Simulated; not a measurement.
# Refractive index and extinction of WS₂

Tungstenite (WS₂), hexagonal, space group P6₃/mmc (No. 194); a = 3.146 Å and c = 12.694 Å. The response was computed with PBEsol, from independent transitions between the bands, on a mesh of 12 × 12 × 2 k-points with the bands interpolated in between, with Gaussian lines of 0.17 eV full width. The curves follow from the dielectric function for the field along the optic axis.

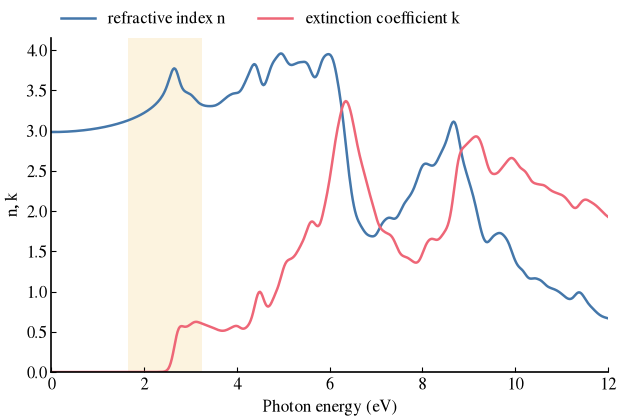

Far below the gap n is 2.98, and at 1 eV it has grown to 3.03. The smallest vertical gap is 1.86 eV. k, which sets how fast the wave dies away, is largest at 6.3 eV (3.37). Visible light is shaded.

Local fields are left out. The smallest gap of all, 1.10 eV, is indirect; the weak absorption that sets in there needs phonons and is missing here. PBEsol as a rule gives too small a gap, while the missing spin–orbit coupling, sizeable for W, as a rule widens it.

Run time: 39 s on 4 threads of Intel Xeon Platinum 8124M at 3.00GHz (Skylake/Cascade Lake), shared host (SCF, optical response and bands, PBEsol, WS2, 6 atoms, k-mesh 8×8×2, cutoff 420 eV, dense mesh 12×12×2).
